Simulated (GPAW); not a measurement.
# CaF2 (Fm-3m): ε∞ against the local-field cutoff

The size of the dielectric matrix of CaF2 (Fm-3m) is raised step by step, on the same bands.

Cell: a, b, c = 3.862, 3.862, 3.862 Å (primitive vectors), 3 atoms.

Method: GPAW 26.7.0, PBE, RPA, k-mesh 10×10×10, Lorentzian half width 0.12 eV.

Launch of the response step: `OMP_NUM_THREADS=1 python df.py`. The series took 4.7 min in all, its band step included, on 1 thread of Arm Neoverse V1 (shared host).

| cutoff (eV) | time of the step (s) | ε∞ |
| --- | --- | --- |
| 35 | 13 | 2.2344 |
| 50 | 12 | 2.1852 |
| 70 | 12 | 2.1596 |
| 90 | 14 | 2.1596 |
| 110 | 19 | 2.1438 |
| 140 | 27 | 2.1415 |
| 180 | 42 | 2.1405 |
| 230 | 75 | ? |

The number of plane waves grows as cutoff^(3/2); a common extrapolation takes the result as linear in its inverse.

Working, on the rows shown:

| x = cutoff^(−3/2) (eV^−3/2) | y = ε∞ |
| --- | --- |
| 0.00482945 | 2.2344 |
| 0.00282843 | 2.1852 |
| 0.00170747 | 2.1596 |
| 0.00117121 | 2.1596 |
| 0.000866784 | 2.1438 |
| 0.000603682 | 2.1415 |
| 0.000414087 | 2.1405 |

Means: x̄ = 0.0017744, ȳ = 2.1664. Σ(x − x̄)(y − ȳ) = 0.000317, Σ(x − x̄)² = 1.486e-05. Slope = 0.000317 / 1.486e-05 = 21.34; intercept = ȳ − slope · x̄ = 2.1285. The line misses the rows shown by at most 0.0061.

**Question.** What does the fit predict for the withheld row, and how well does it do?

**Answer.** At x = 0.00028669 the line gives y = 2.1346. The run gave 2.1356, so the extrapolation is off by 0.00097, 1.0 % of the range in the table.

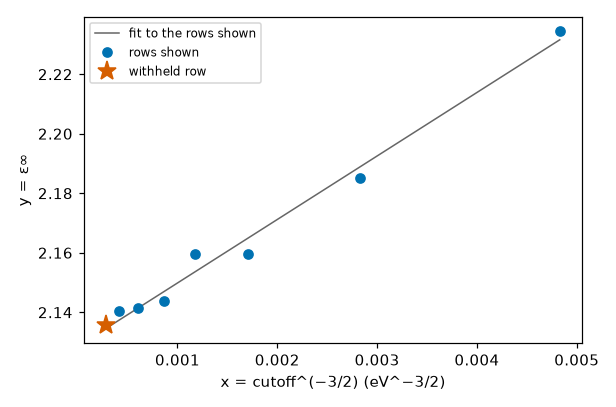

Refitted with all rows, the slope is 21.26 and the intercept 2.1288. The line reaches 2.129 at infinite cutoff, 0.3 % from the last run, while the last two runs differ by 0.23 %. ε∞ moves in steps as shells of reciprocal vectors enter, so the limit is good only to about the larger of these. Excitons are left out; PBE gaps are as a rule too small. The values come from a sum over the points of one k-mesh and carry its error, which grows as the direct gap shrinks. This version of GPAW has incomplete matrix elements in the optical limit, which can lower ε − 1 by up to a tenth where first-row anions or d states rule.
